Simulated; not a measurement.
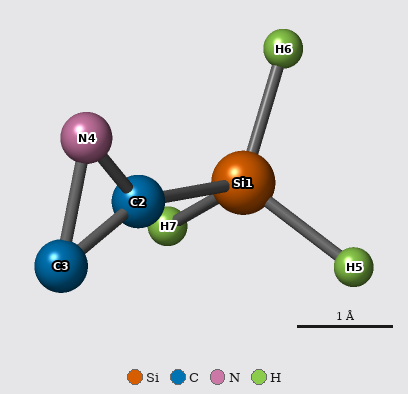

**Figure 1.** The structure (ball-and-stick view, seen at a tilt; atoms are numbered from 1 in the order of the input). Bond lengths as drawn: C–C 1.41 Å, C–N 1.30 to 1.38 Å, C–Si 1.86 Å and H–Si 1.48 Å.

**Run report: C$_{2}$H$_{3}$NSi, single-point calculation**

C$_{2}$H$_{3}$NSi, computed with RHF-CCSD(T), frozen core/def2-TZVPP.

The geometry is a minimum found at another level. The geometry comes from this level: PBE0-D4/def2-TZVP.

Input file
```yaml
crystal:
  periodic: [false, false, false]
  atoms:
    - {symbol: Si, position_ang: [0.875303, 0.272289, 0.215655]}
    - {symbol: C, position_ang: [-0.845488, -0.269738, -0.256243]}
    - {symbol: C, position_ang: [-1.887548, -0.679690, -1.115710]}
    - {symbol: N, position_ang: [-2.022892, -0.523827, 0.244649]}
    - {symbol: H, position_ang: [1.778763, -0.818995, -0.215941]}
    - {symbol: H, position_ang: [0.967222, 0.505283, 1.675221]}
    - {symbol: H, position_ang: [1.134640, 1.514669, -0.547651]}
basis:
  gaussian: {orbitals: def2-TZVPP}
correlation: {method: ccsd_t}
```

Hardware: 2 threads of Arm Neoverse V1, 95 GiB of memory available, shared host.

Run as:
```bash
dft run in.yaml --threads 2 --pin off --events-out ev --progress --plain --max-ram 4352MiB
```

The program's output
```
Functional definition: HF
  name "HF"
  cite "Fock, Z. Phys. 61, 126 (1930) doi:10.1007/BF01340294"
  parent pbe
  exchange = exact_x
  correlation = 0
1065 factors; integrals over basis functions are off by at most 7.8e-4 eV
mean field evaluation 1: about -11448.0219 eV, gradient 2.3e1 eV
mean field evaluation 2: about -11448.2815 eV, gradient 2.3e1 eV
mean field evaluation 4: about -11450.2765 eV, gradient 4.7e0 eV
mean field evaluation 8: about -11450.3477 eV, gradient 2.5e-1 eV
mean field evaluation 16: about -11448.0210 eV, gradient 2.3e1 eV
mean field evaluation 32: about -11440.8079 eV, gradient 1.1e0 eV
mean field -11450.34830112 eV, -420.7925387414 hartree, gradient 3.7e-6 eV, S^2 0.000000; 0 other end points of the search recorded, 0 dependent functions left out
8 core orbitals not correlated: weight in the atoms' cores, before any rotation towards them, 1.000 or more for the frozen orbitals, at most 0.000 for the correlated occupied ones
reference -11450.34830112 eV, -420.7925387414 hartree; 10, 10 occupied and 159, 159 virtual orbitals, 1065 factors
second order -15.91843162 eV of doubles, -0.00000000 eV of singles
cycle   1  -16.13282965 eV  change   -2.1e-1 eV  update   1.0e-1
cycle   2  -16.68518525 eV  change   -5.5e-1 eV  update   3.1e-2
cycle   3  -16.77815242 eV  change   -9.3e-2 eV  update   1.4e-2
cycle   4  -16.77061465 eV  change    7.5e-3 eV  update   3.7e-3
cycle   5  -16.77196700 eV  change   -1.4e-3 eV  update   1.7e-3
cycle   6  -16.77208264 eV  change   -1.2e-4 eV  update   4.7e-4
cycle   7  -16.77187997 eV  change    2.0e-4 eV  update   1.6e-4
cycle   8  -16.77191037 eV  change   -3.0e-5 eV  update   5.6e-5
cycle   9  -16.77192345 eV  change   -1.3e-5 eV  update   1.9e-5
```

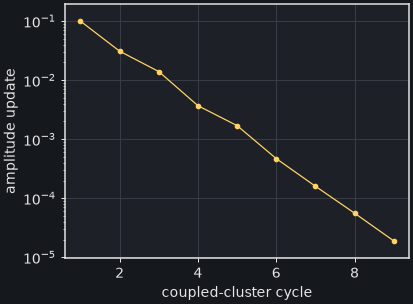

**Figure 2.** Convergence of the coupled-cluster equations: amplitude update against the coupled-cluster cycle. The residual falls at every step.

```
perturbative correction -0.84551452 eV, -0.0310720855 hartree
Total energy: -11467.96573910 eV, -421.4399676454 hartree
```

Key numbers

- outcome: converged
- total energy: −11467.9657 eV
- mean-field energy: −11450.3483 eV
- CCSD correlation: −16.7719 eV
- (T) correction: −0.8455 eV
- T1 diagnostic: 0.013
- SCF solution under orbital rotations: stable
- wall time: 37 s (CPU time 73 s)
- peak memory: 1.6 GiB
